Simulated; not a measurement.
# CH7NOSi: single points with varied inputs

How do the results and run time of CH7NOSi respond when the settings are drawn wide?

The runs use an electronic-structure code, Gaussian basis; the settings change from run to run.

## Step 1: The geometry

An earlier PBE0-D4 in a triple-zeta def2 set relaxation fixed the geometry.

SMILES `NC[SiH2]O`, 11 atoms, charge 0, spin multiplicity 1.

Atoms are counted from 1 here; the program's logs count them from 0.

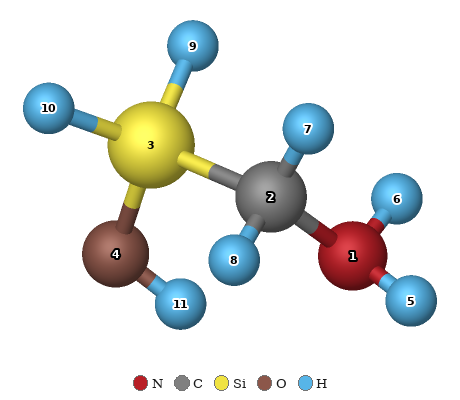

The geometry (nitrogen red, carbon grey, silicon yellow, oxygen brown, hydrogen blue); atoms are numbered from 1 in the order of the file.

## Step 2: r2SCANh/def2-SVP

Set apart from the defaults: multiplicity 3, restricted open-shell orbitals, finite nuclei.

Input file in.yaml:

```yaml
crystal:
  periodic: [false, false, false]
  atoms:
    - {symbol: N, position_ang: [-1.027561, 0.085417, -1.007451]}
    - {symbol: C, position_ang: [0.295239, 0.573771, -0.600142]}
    - {symbol: Si, position_ang: [0.634668, -0.169124, 1.096008]}
    - {symbol: O, position_ang: [0.255932, -1.767556, 0.988200]}
    - {symbol: H, position_ang: [-1.207945, 0.273396, -1.985512]}
    - {symbol: H, position_ang: [-1.757438, 0.548626, -0.479848]}
    - {symbol: H, position_ang: [0.414301, 1.666084, -0.628440]}
    - {symbol: H, position_ang: [1.039699, 0.157018, -1.286333]}
    - {symbol: H, position_ang: [-0.218522, 0.522316, 2.107642]}
    - {symbol: H, position_ang: [2.056493, -0.039950, 1.503590]}
    - {symbol: H, position_ang: [-0.419367, -1.906897, 0.313086]}
basis:
  gaussian: {orbitals: def2-SVP, nuclear_model: gaussian}
magnetization: {spin_polarized: false, initial_magnetization: 2}
hamiltonian: {xc: {name: r2SCANh}}
output: {forces: true}
```

Started as:

```bash
$ dft run in.yaml --threads 2 --pin off --events-out ev --progress --plain --max-ram 4352MiB
```

What it wrote:

```text
Functional definition: r2SCANh
  name "r2SCANh"
  cite "Bursch, Neugebauer, Ehlert & Grimme, J. Chem. Phys. 156, 134105 (2022) doi:10.1063/5.0086040"
  cite "Furness, Kaplan, Ning, Perdew & Sun, J. Phys. Chem. Lett. 11, 8208 (2020) doi:10.1021/acs.jpclett.0c02405"
  cite "Furness, Kaplan, Ning, Perdew & Sun, J. Phys. Chem. Lett. 11, 9248 (2020) doi:10.1021/acs.jpclett.0c03077"
  parent r2scan
  parameter a = 0.1
  parameter k0 = 0.174
  parameter k1 = 0.065
  parameter a1 = 4.9479
  exchange = (1 - a)*r2scan_x(k0 = k0, k1 = k1, a1 = a1) + a*exact_x
  correlation = r2scan_c
948 factors; integrals over basis functions are off by at most 1.3e-3 eV
mean field evaluation 1: about -12543.4952 eV, gradient 5.7e1 eV
mean field evaluation 2: about -12543.5613 eV, gradient 5.7e1 eV
mean field evaluation 4: about -12543.9426 eV, gradient 4.5e1 eV
mean field evaluation 8: about -12550.4665 eV, gradient 4.9e0 eV
mean field evaluation 16: about -12550.6147 eV, gradient 8.2e-2 eV
mean field evaluation 32: about -12549.0467 eV, gradient 7.7e0 eV
mean field evaluation 64: about -12549.9874 eV, gradient 1.5e1 eV
mean field -12550.61485981 eV, -461.2265889859 hartree, gradient 2.4e-5 eV, S^2 2.000000; 6 other end points of the search recorded, 0 dependent functions left out
the calculation of the forces begins
reference -12550.61487120 eV, -461.2265894043 hartree; 22, 20 occupied and 73, 75 virtual orbitals, 948 factors
Total energy: -12550.61487120 eV, -461.2265894043 hartree
Atom 0 at    -1.027561     0.085417    -1.007451 Å, force     2.912363     2.566459     1.028150 eV/Å
Atom 1 at     0.295239     0.573771    -0.600142 Å, force     0.044933    -2.105885     0.209941 eV/Å
Atom 2 at     0.634668    -0.169124     1.096008 Å, force    -0.137695     0.779331     1.100137 eV/Å
Atom 3 at     0.255932    -1.767556     0.988200 Å, force     0.288138    -0.798762    -0.070912 eV/Å
Atom 4 at    -1.207945     0.273396    -1.985512 Å, force    -0.636868    -0.854347    -3.582487 eV/Å
Atom 5 at    -1.757438     0.548626    -0.479848 Å, force    -1.794706     0.157393     1.705235 eV/Å
Atom 6 at     0.414301     1.666084    -0.628440 Å, force    -0.850609     0.541544     0.158403 eV/Å
Atom 7 at     1.039699     0.157018    -1.286333 Å, force     0.002788    -0.017835    -0.469093 eV/Å
Atom 8 at    -0.218522     0.522316     2.107642 Å, force     0.133312     0.222096    -0.068178 eV/Å
Atom 9 at     2.056493    -0.039950     1.503590 Å, force     0.190545    -0.235927    -0.106789 eV/Å
Atom 10 at    -0.419367    -1.906897     0.313086 Å, force    -0.152201    -0.254068     0.095593 eV/Å
Dipole moment:     0.094484     0.226895    -0.246170 e Å
```

Run time: 12 s. Hardware: 2 threads of Arm Neoverse V2, shared host; peak memory 0.29 GiB.

Largest force 4.016 eV/Å, dipole 1.67 D.

## Step 3: LC-wPBE/pcseg-2

This run has relativity set to scalar, high accuracy.

in.yaml, as its differences from that of step 2:

```diff
@@ -15,5 +15,5 @@
 basis:
-  gaussian: {orbitals: def2-SVP, nuclear_model: gaussian}
-magnetization: {spin_polarized: false, initial_magnetization: 2}
-hamiltonian: {xc: {name: r2SCANh}}
+  gaussian: {orbitals: pcseg-2}
+hamiltonian: {xc: {name: LC-wPBE}, pseudopotentials: {relativity: scalar}}
+accuracy: high
 output: {forces: true}
```

Launched as before.

What it wrote:

```text
Functional definition: LC-wPBE
  name "LC-wPBE"
  cite "Vydrov & Scuseria, J. Chem. Phys. 125, 234109 (2006) doi:10.1063/1.2409292"
  cite "Heyd & Scuseria, J. Chem. Phys. 120, 7274 (2004) doi:10.1063/1.1668634"
  cite "Ernzerhof & Perdew, J. Chem. Phys. 109, 3313 (1998) doi:10.1063/1.476928"
  cite "Perdew, Burke & Ernzerhof, Phys. Rev. Lett. 77, 3865 (1996) doi:10.1103/PhysRevLett.77.3865"
  parent pbe
  parameter omega = 0.4/bohr
  exchange = pbe_x_sr(omega) + exact_x_lr(omega)
  correlation = pbe_c
4127 factors; integrals over basis functions are off by at most 6.5e-9 eV
705 factors; integrals over basis functions are off by at most 2.3e-9 eV
mean field evaluation 1: about -12574.7107 eV, gradient 6.4e1 eV
mean field evaluation 2: about -12575.2791 eV, gradient 6.2e1 eV
mean field evaluation 4: about -12581.8207 eV, gradient 2.6e0 eV
mean field evaluation 8: about -12581.8264 eV, gradient 1.7e-1 eV
mean field evaluation 16: about -12581.8265 eV, gradient 2.9e-5 eV
mean field -12581.82647018 eV, -462.3735945109 hartree, gradient 9.6e-8 eV, S^2 0.000000; 0 other end points of the search recorded, 0 dependent functions left out
the calculation of the forces begins
reference -12581.82647018 eV, -462.3735945109 hartree; 21, 21 occupied and 201, 201 virtual orbitals, 4127 factors
Total energy: -12581.82647018 eV, -462.3735945109 hartree
Relativity: scalar
Atom 0 at    -1.027561     0.085417    -1.007451 Å, force    -0.047404     0.221692    -0.055937 eV/Å
Atom 1 at     0.295239     0.573771    -0.600142 Å, force     0.117171    -0.081161     0.108119 eV/Å
Atom 2 at     0.634668    -0.169124     1.096008 Å, force     0.029245     0.022252    -0.032010 eV/Å
Atom 3 at     0.255932    -1.767556     0.988200 Å, force    -0.078101     0.147023    -0.108016 eV/Å
Atom 4 at    -1.207945     0.273396    -1.985512 Å, force     0.018277    -0.056801     0.098038 eV/Å
Atom 5 at    -1.757438     0.548626    -0.479848 Å, force     0.047320    -0.073991    -0.043414 eV/Å
Atom 6 at     0.414301     1.666084    -0.628440 Å, force    -0.053721    -0.116734     0.000781 eV/Å
Atom 7 at     1.039699     0.157018    -1.286333 Å, force    -0.059826     0.034192     0.061803 eV/Å
Atom 8 at    -0.218522     0.522316     2.107642 Å, force     0.069243    -0.060592    -0.091924 eV/Å
Atom 9 at     2.056493    -0.039950     1.503590 Å, force    -0.121007     0.002006    -0.034349 eV/Å
Atom 10 at    -0.419367    -1.906897     0.313086 Å, force     0.078803    -0.037886     0.096909 eV/Å
Dipole moment:    -0.204797     0.450195    -0.412730 e Å
```

It took 23 s on 2 threads of Arm Neoverse V2, shared host; peak memory 1.5 GiB.

Largest force 0.234 eV/Å, dipole 3.09 D.

## Step 4: B3LYP5/6-31G

Options: finite nuclei, the search for lower states set to light.

in.yaml, as its differences from that of step 3:

```diff
@@ -15,5 +15,5 @@
 basis:
-  gaussian: {orbitals: pcseg-2}
-hamiltonian: {xc: {name: LC-wPBE}, pseudopotentials: {relativity: scalar}}
-accuracy: high
+  gaussian: {orbitals: 6-31G, nuclear_model: gaussian}
+hamiltonian: {xc: {name: B3LYP5}}
+scf: {lower_state_search: light}
 output: {forces: true}
```

Launched as before.

What it wrote:

```text
Functional definition: B3LYP5
  name "B3LYP5"
  cite "Stephens, Devlin, Chabalowski & Frisch, J. Phys. Chem. 98, 11623 (1994) doi:10.1021/j100096a001"
  cite "Becke, Phys. Rev. A 38, 3098 (1988) doi:10.1103/PhysRevA.38.3098"
  cite "Lee, Yang & Parr, Phys. Rev. B 37, 785 (1988) doi:10.1103/PhysRevB.37.785"
  cite "Vosko, Wilk & Nusair, Can. J. Phys. 58, 1200 (1980) doi:10.1139/p80-159"
  parameter a0 = 0.2
  parameter ax = 0.72
  parameter ac = 0.81
  exchange = (1 - a0 - ax)*slater_x + ax*b88_x + a0*exact_x
  correlation = (1 - ac)*vwn5_c + ac*lyp_c
698 factors; integrals over basis functions are off by at most 2.3e-4 eV
mean field evaluation 1: about -12550.1373 eV, gradient 6.8e1 eV
mean field evaluation 2: about -12537.1979 eV, gradient 1.0e2 eV
mean field evaluation 4: about -12559.2129 eV, gradient 5.1e0 eV
mean field evaluation 8: about -12559.4362 eV, gradient 3.3e-1 eV
mean field evaluation 16: about -12559.4365 eV, gradient 2.6e-5 eV
mean field -12559.43645584 eV, -461.5507766603 hartree, gradient 2.6e-5 eV, S^2 0.000000; 0 other end points of the search recorded, 0 dependent functions left out
the calculation of the forces begins
reference -12559.43667415 eV, -461.5507846832 hartree; 21, 21 occupied and 33, 33 virtual orbitals, 698 factors
Total energy: -12559.43667415 eV, -461.5507846832 hartree
Atom 0 at    -1.027561     0.085417    -1.007451 Å, force    -0.317451     0.204276    -0.142067 eV/Å
Atom 1 at     0.295239     0.573771    -0.600142 Å, force     0.530167     0.268405    -0.368976 eV/Å
Atom 2 at     0.634668    -0.169124     1.096008 Å, force     1.011541     2.350176     0.995793 eV/Å
Atom 3 at     0.255932    -1.767556     0.988200 Å, force    -0.367857    -2.281793    -0.052453 eV/Å
Atom 4 at    -1.207945     0.273396    -1.985512 Å, force    -0.074615    -0.271927    -0.418086 eV/Å
Atom 5 at    -1.757438     0.548626    -0.479848 Å, force    -0.360302    -0.069125     0.305095 eV/Å
Atom 6 at     0.414301     1.666084    -0.628440 Å, force     0.041883     0.139648     0.014787 eV/Å
Atom 7 at     1.039699     0.157018    -1.286333 Å, force     0.044065     0.007028    -0.081412 eV/Å
Atom 8 at    -0.218522     0.522316     2.107642 Å, force    -0.183754     0.234964     0.195830 eV/Å
Atom 9 at     2.056493    -0.039950     1.503590 Å, force     0.271023     0.063587     0.051541 eV/Å
Atom 10 at    -0.419367    -1.906897     0.313086 Å, force    -0.594700    -0.645238    -0.500051 eV/Å
Dipole moment:    -0.247807     0.616493    -0.496813 e Å
```

Wall time 1.3 s (2 threads of Arm Neoverse V2, shared host).

Largest force 2.746 eV/Å, dipole 3.98 D.

## Step 5: wB97/6-31G*

Options: finite nuclei, relativity set to none, the search for lower states set to light.

in.yaml, as its differences from that of step 4:

```diff
@@ -15,5 +15,4 @@
 basis:
-  gaussian: {orbitals: 6-31G, nuclear_model: gaussian}
-hamiltonian: {xc: {name: B3LYP5}}
+  gaussian: {orbitals: "6-31G*", nuclear_model: gaussian}
+hamiltonian: {xc: {name: wB97}, pseudopotentials: {relativity: none}}
 scf: {lower_state_search: light}
-output: {forces: true}
```

Same command.

What it wrote:

```text
Functional definition: wB97
  name "wB97"
  cite "Chai & Head-Gordon, J. Chem. Phys. 128, 084106 (2008) doi:10.1063/1.2834918"
  cite "Becke, J. Chem. Phys. 107, 8554 (1997) doi:10.1063/1.475007"
  parameter omega = 0.4/bohr
  parameter cx1 = 1.13116
  parameter cx2 = -2.74915
  parameter cx3 = 12.0900
  parameter cx4 = -5.71642
  parameter css1 = -2.55352
  parameter css2 = 11.8926
  parameter css3 = -26.9452
  parameter css4 = 17.0927
  parameter cos1 = 3.99051
  parameter cos2 = -17.0066
  parameter cos3 = 1.07292
  parameter cos4 = 8.88211
  # The coefficients of nought are those of the uniform gas.
  exchange = spin_sum(e_x_unif_sr(omega)*poly(b97_u_x, 1, cx1, cx2, cx3, cx4)) + exact_x_lr(omega)
  correlation = spin_sum(e_c_pw_same_spin*poly(b97_u_same, 1, css1, css2, css3, css4))
      + integral(e_c_pw_opposite_spin*poly(b97_u_opposite, 1, cos1, cos2, cos3, cos4))
1004 factors; their error is unknown
333 factors; integrals over basis functions are off by at most 1.3e-5 eV
mean field evaluation 1: about -12560.1769 eV, gradient 5.0e1 eV
mean field evaluation 2: about -12560.9969 eV, gradient 4.8e1 eV
mean field evaluation 4: about -12564.8742 eV, gradient 1.8e0 eV
mean field evaluation 8: about -12564.8793 eV, gradient 9.5e-2 eV
mean field evaluation 16: about -12564.8048 eV, gradient 2.9e-5 eV
mean field -12564.80476318 eV, -461.7480583163 hartree, gradient 2.9e-5 eV, S^2 0.000000; 0 other end points of the search recorded, 0 dependent functions left out
reference -12564.80475510 eV, -461.7480580193 hartree; 21, 21 occupied and 57, 57 virtual orbitals, 1004 factors
Total energy: -12564.80475510 eV, -461.7480580193 hartree
```

Run time: 2.9 s. Hardware: 2 threads of Arm Neoverse V2, shared host.

## Step 6: B2PLYP/cc-pVTZ-DK

Options: charge -1, multiplicity 2, a point charge of 2.00 e beside it.

in.yaml, as its differences from that of step 5:

```diff
@@ -15,4 +15,5 @@
 basis:
-  gaussian: {orbitals: "6-31G*", nuclear_model: gaussian}
-hamiltonian: {xc: {name: wB97}, pseudopotentials: {relativity: none}}
-scf: {lower_state_search: light}
+  gaussian: {orbitals: cc-pVTZ-DK, point_charges: [{charge: 2.00, position_ang: [5.454, 0.035, 0.142]}]}
+total_charge: -1
+magnetization: {spin_polarized: true, initial_magnetization: 1}
+hamiltonian: {xc: {name: B2PLYP}}
```

Same command.

What it wrote:

```text
Functional definition: B2PLYP
  name "B2PLYP"
  cite "Grimme, J. Chem. Phys. 124, 034108 (2006) doi:10.1063/1.2148954"
  cite "Becke, Phys. Rev. A 38, 3098 (1988) doi:10.1103/PhysRevA.38.3098"
  cite "Lee, Yang & Parr, Phys. Rev. B 37, 785 (1988) doi:10.1103/PhysRevB.37.785"
  parameter a = 0.53
  parameter c = 0.27
  exchange = (1 - a)*b88_x + a*exact_x
  correlation = (1 - c)*lyp_c + c*(mp2_os + mp2_ss)
1264 factors; integrals over basis functions are off by at most 1.1e-3 eV
mean field evaluation 1: about -12575.6956 eV, gradient 2.3e1 eV
mean field evaluation 2: about -12575.8757 eV, gradient 2.3e1 eV
mean field evaluation 4: about -12578.2972 eV, gradient 3.8e0 eV
mean field evaluation 8: about -12578.3662 eV, gradient 3.6e-1 eV
mean field evaluation 16: about -12578.3738 eV, gradient 1.5e-2 eV
mean field evaluation 32: about -12578.3738 eV, gradient 6.6e-5 eV
a density is far from that of the atoms, so the factors are made again for it
1342 factors; integrals over basis functions are off by at most 1.1e-3 eV
mean field evaluation 64: about -12575.8750 eV, gradient 2.3e1 eV
mean field evaluation 96: about -12578.3731 eV, gradient 3.2e-5 eV
mean field -12578.37306244 eV, -462.2466841170 hartree, gradient 2.9e-6 eV, S^2 0.752099; 5 other end points of the search recorded, 0 dependent functions left out
8 core orbitals not correlated: weight in the atoms' cores, before any rotation towards them, 1.000 or more for the frozen orbitals, at most 0.000 for the correlated occupied ones
reference -12578.37323860 eV, -462.2466905910 hartree; 14, 13 occupied and 200, 201 virtual orbitals, 1342 factors
second order -25.69222004 eV of doubles, -0.00000000 eV of singles
Total energy: -12585.31013801 eV, -462.5016169423 hartree
Relativity: scalar
```

Run time: 37 s. Hardware: 2 threads of Arm Neoverse V2, shared host; peak memory 0.66 GiB.

⟨S²⟩ 0.752.

## Step 7: wB97X/def2-mTZVP

Options: coordinates scaled by 1.12, the search for lower states set to full.

Input file in.yaml:

```yaml
crystal:
  periodic: [false, false, false]
  atoms:
    - {symbol: N, position_ang: [-1.150868, 0.095667, -1.128345]}
    - {symbol: C, position_ang: [0.330668, 0.642623, -0.672159]}
    - {symbol: Si, position_ang: [0.710829, -0.189419, 1.227528]}
    - {symbol: O, position_ang: [0.286644, -1.979663, 1.106784]}
    - {symbol: H, position_ang: [-1.352899, 0.306204, -2.223773]}
    - {symbol: H, position_ang: [-1.968331, 0.614461, -0.537430]}
    - {symbol: H, position_ang: [0.464017, 1.866015, -0.703853]}
    - {symbol: H, position_ang: [1.164463, 0.175860, -1.440693]}
    - {symbol: H, position_ang: [-0.244745, 0.584994, 2.360559]}
    - {symbol: H, position_ang: [2.303272, -0.044744, 1.684021]}
    - {symbol: H, position_ang: [-0.469691, -2.135725, 0.350656]}
basis:
  gaussian: {orbitals: def2-mTZVP}
hamiltonian: {xc: {name: wB97X}}
scf: {lower_state_search: full}
```

Same command.

What it wrote:

```text
Functional definition: wB97X
  name "wB97X"
  cite "Chai & Head-Gordon, J. Chem. Phys. 128, 084106 (2008) doi:10.1063/1.2834918"
  cite "Becke, J. Chem. Phys. 107, 8554 (1997) doi:10.1063/1.475007"
  parameter omega = 0.3/bohr
  parameter cx = 0.157706
  parameter cx1 = 0.726479
  parameter cx2 = 1.04760
  parameter cx3 = -5.70635
  parameter cx4 = 13.2794
  parameter css1 = -4.33879
  parameter css2 = 18.2308
  parameter css3 = -31.7430
  parameter css4 = 17.2901
  parameter cos1 = 2.37031
  parameter cos2 = -11.3995
  parameter cos3 = 6.58405
  parameter cos4 = -3.78132
  # The coefficients of nought are those of the uniform gas.
  exchange = spin_sum(e_x_unif_sr(omega)*poly(b97_u_x, 1 - cx, cx1, cx2, cx3, cx4)) + cx*exact_x_sr(omega)
      + exact_x_lr(omega)
  correlation = spin_sum(e_c_pw_same_spin*poly(b97_u_same, 1, css1, css2, css3, css4))
      + integral(e_c_pw_opposite_spin*poly(b97_u_opposite, 1, cos1, cos2, cos3, cos4))
1005 factors; their error is unknown
324 factors; integrals over basis functions are off by at most 1.2e-5 eV
mean field evaluation 1: about -12557.4317 eV, gradient 5.9e1 eV
mean field evaluation 2: about -12554.9226 eV, gradient 7.2e1 eV
mean field evaluation 4: about -12564.0185 eV, gradient 3.2e0 eV
mean field evaluation 8: about -12564.0368 eV, gradient 3.8e-2 eV
mean field evaluation 16: about -12564.0569 eV, gradient 5.0e-5 eV
mean field -12564.05689491 eV, -461.7205746642 hartree, gradient 5.1e-5 eV, S^2 0.000000; 0 other end points of the search recorded, 0 dependent functions left out
reference -12564.05685928 eV, -461.7205733549 hartree; 21, 21 occupied and 84, 84 virtual orbitals, 1005 factors
Total energy: -12564.05685928 eV, -461.7205733549 hartree
```

It took 4.3 s on 2 threads of Arm Neoverse V2, shared host; peak memory 0.26 GiB.

## Step 8: BLYP/aug-pcseg-2

Set apart from the defaults: atoms shaken by 0.08 Å.

Input file in.yaml:

```yaml
crystal:
  periodic: [false, false, false]
  atoms:
    - {symbol: N, position_ang: [-0.886976, -0.038193, -1.085951]}
    - {symbol: C, position_ang: [0.293750, 0.476839, -0.453260]}
    - {symbol: Si, position_ang: [0.632553, -0.163040, 1.164295]}
    - {symbol: O, position_ang: [0.234431, -1.786478, 0.936536]}
    - {symbol: H, position_ang: [-1.128227, 0.408536, -1.968743]}
    - {symbol: H, position_ang: [-1.787425, 0.638160, -0.454630]}
    - {symbol: H, position_ang: [0.348792, 1.686620, -0.681691]}
    - {symbol: H, position_ang: [1.047645, 0.106903, -1.333840]}
    - {symbol: H, position_ang: [-0.202492, 0.410367, 2.135161]}
    - {symbol: H, position_ang: [2.036294, 0.020738, 1.661764]}
    - {symbol: H, position_ang: [-0.482186, -1.831553, 0.329612]}
basis:
  gaussian: {orbitals: aug-pcseg-2}
hamiltonian: {xc: {name: BLYP}}
output: {forces: true}
```

Same command.

What it wrote:

```text
Functional definition: BLYP
  name "BLYP"
  cite "Becke, Phys. Rev. A 38, 3098 (1988) doi:10.1103/PhysRevA.38.3098"
  cite "Lee, Yang & Parr, Phys. Rev. B 37, 785 (1988) doi:10.1103/PhysRevB.37.785"
  parameter beta = 0.0042
  parameter a = 0.04918
  parameter b = 0.132
  parameter c = 0.2533
  parameter d = 0.349
  exchange = b88_x(beta = beta)
  correlation = lyp_c(a = a, b = b, c = c, d = d)
1348 factors; their error is unknown
mean field evaluation 1: about -12545.9868 eV, gradient 1.0e2 eV
mean field evaluation 2: about -12361.6402 eV, gradient 2.5e2 eV
mean field evaluation 4: about -12563.6493 eV, gradient 3.4e1 eV
mean field evaluation 8: about -12565.8743 eV, gradient 1.9e-1 eV
mean field evaluation 16: about -12565.8289 eV, gradient 7.4e-4 eV
mean field -12565.82888235 eV, -461.7856940018 hartree, gradient 5.4e-5 eV, S^2 0.000000; 0 other end points of the search recorded, 0 dependent functions left out
the calculation of the forces begins
reference -12565.82933413 eV, -461.7857106041 hartree; 21, 21 occupied and 328, 328 virtual orbitals, 1348 factors
Total energy: -12565.82933413 eV, -461.7857106041 hartree
Atom 0 at    -0.886976    -0.038193    -1.085951 Å, force    -5.875830     2.025555     3.010550 eV/Å
Atom 1 at     0.293750     0.476839    -0.453260 Å, force     2.655511     3.774258    -6.344111 eV/Å
Atom 2 at     0.632553    -0.163040     1.164295 Å, force     1.384665    -2.159549     0.873770 eV/Å
Atom 3 at     0.234431    -1.786478     0.936536 Å, force     1.587264     0.304580     1.651004 eV/Å
Atom 4 at    -1.128227     0.408536    -1.968743 Å, force     0.669110    -0.033453    -0.475071 eV/Å
Atom 5 at    -1.787425     0.638160    -0.454630 Å, force     2.335251    -2.726743    -1.924644 eV/Å
Atom 6 at     0.348792     1.686620    -0.681691 Å, force     0.240364    -2.240075     1.138474 eV/Å
Atom 7 at     1.047645     0.106903    -1.333840 Å, force    -0.368969     0.646837     2.381132 eV/Å
Atom 8 at    -0.202492     0.410367     2.135161 Å, force    -1.160851     0.854374     1.219512 eV/Å
Atom 9 at     2.036294     0.020738     1.661764 Å, force    -0.151476    -0.150644    -0.279275 eV/Å
Atom 10 at    -0.482186    -1.831553     0.329612 Å, force    -1.315039    -0.295140    -1.251340 eV/Å
Dipole moment:    -0.163876     0.524729    -0.316186 e Å
```

Wall time 8 s (2 threads of Arm Neoverse V2, shared host); peak memory 0.52 GiB.

Largest force 7.845 eV/Å, dipole 3.05 D.

(Part 1 of 2 ends here.)
